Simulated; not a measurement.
# Which band structure is which?

SiO₂ and SnO₂ in one structure type (P4₂/mnm), both from a PBE calculation by the program. They differ in one element alone, Si and Sn, which stand in one column of the periodic table. Each panel has its zero at its own valence-band top.

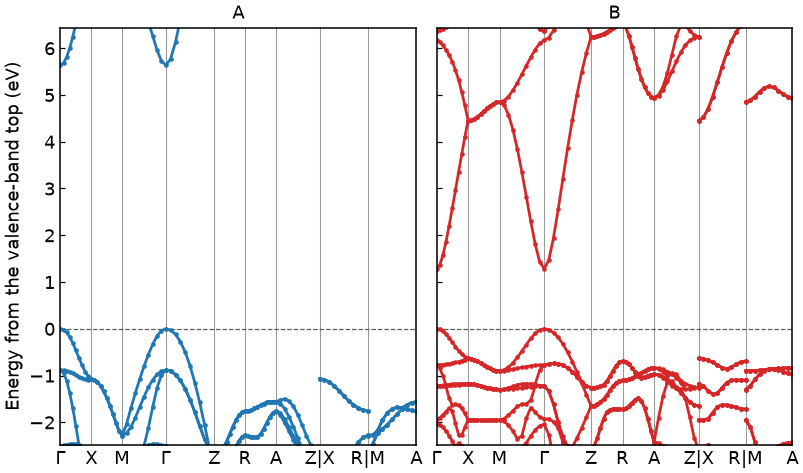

**Which panel shows which compound? The gap falls down the column in these runs.**

A is SiO₂ and B is SnO₂.

```
compound  a (Å)  gap on the path (eV)    kind  valence top  conduction bottom
    SiO₂   4.18                  5.64  direct            Γ                  Γ
    SnO₂   4.74                  1.28  direct            Γ                  Γ
```

Both gaps are direct on this path. Spin–orbit coupling is left out, which matters most for the heaviest of them.

Run times and hardware (SCF and bands, PBE, 6 atoms, k-mesh 6×6×8, cutoff 420 eV), on shared hosts:

| formula | hardware | wall time |
| --- | --- | --- |
| SiO2 | 1 × NVIDIA H100 80GB HBM3 (shared by up to 6 runs) with 3 threads of AMD EPYC 7R13 (Zen 3) | 9.5 s |
| SnO2 | 1 × NVIDIA H100 80GB HBM3 (shared by up to 3 runs) with 3 threads of AMD EPYC 7R13 (Zen 3) | 11 s |
